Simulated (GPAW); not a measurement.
Two runs on BeTe (P6_3mc).

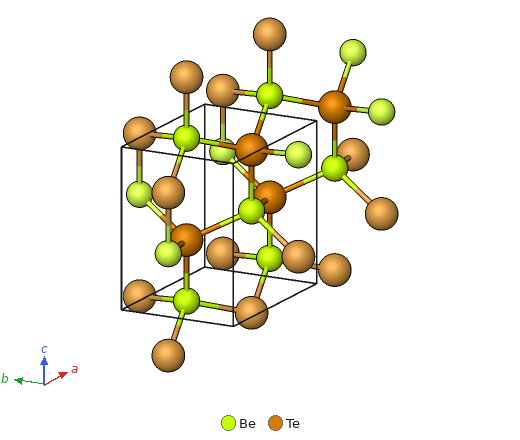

The structure (beryllium green, tellurium orange). 2×1×1 cells are drawn. Some periodic images of atoms are drawn too.

```xyz
4
Lattice="3.9966 0.0000 0.0000 -1.9983 3.4612 0.0000 0.0000 0.0000 6.5868" Properties=species:S:1:pos:R:3 pbc="T T T"
Be    1.9983    1.1537    3.2962
Be    0.0000    2.3075    0.0029
Te    1.9983    1.1537    5.7606
Te    0.0000    2.3075    2.4672
```

The cell and positions are those that the Materials Project relaxed with its own functionals (PBE, PBE+U or r2SCAN), kept fixed. This is not the form that BeTe usually takes at ambient conditions. Spin-orbit coupling is left out unless a run names it.

The first (GPAW, G0W0 on LDA, PAW, 3×3×2 mesh, 194 bands, screening to 96 eV, Godby-Needs plasmon pole) moved the gap on the mesh from 2.31 eV to 2.92 eV.

Q: What gap does the second give (GPAW, G0W0 on LDA, PAW, 3×3×2 mesh, 194 bands, screening to 96 eV, full frequency, Hilbert transform)?

2.96 eV, that is +0.05 eV from the first. These two treatments agree here; that need not hold for other pole counts or grids.

These stock PAW sets were not made for GW; the filled d or f shell of Te lies in the frozen core, which bears on start and correction.

In the G0W0 run levels were corrected at 2 k points alone, so a gap called «on the mesh» is the least over those, and an edge elsewhere would be missed.

Wall times in the study that this comes from, which may hold more runs than are used here (GPAW, LDA, BeTe, 4 atoms, cutoff 600 eV), all on 4 MPI ranks of Intel Xeon Platinum 8488C (Sapphire Rapids), shared host:

| run | k-mesh | bands | screening cutoff | frequencies | wall time |
| --- | --- | --- | --- | --- | --- |
| SCF | 6×6×4 | – | – | – | 7 s |
| states at fixed density | 3×3×2 | 428 | – | – | 35 s |
| G0W0 | 3×3×2 | 194 | 96 eV | plasmon pole | 26 s |
| G0W0 | 3×3×2 | 194 | 96 eV | full frequency | 67 s |

Each time is that of one step. Some steps read the files of earlier runs, which need not all be listed here.

[Paths, hosts, dates, memory and timing lines, banners, echoed tables and standing remarks are left out of the program output.]

[Logs are printed without paths, hosts, clocks, repeated set-up lines and the standing remarks that a program may print on its own settings, such as how far it seeks lower states.]

[Runs of the session that timed out or met a known fault of the program may be left out.]

[Hosts, paths, dates, database ids (printed as entryN), source tags and the programs' standing remarks are cut or masked in the printed files.]
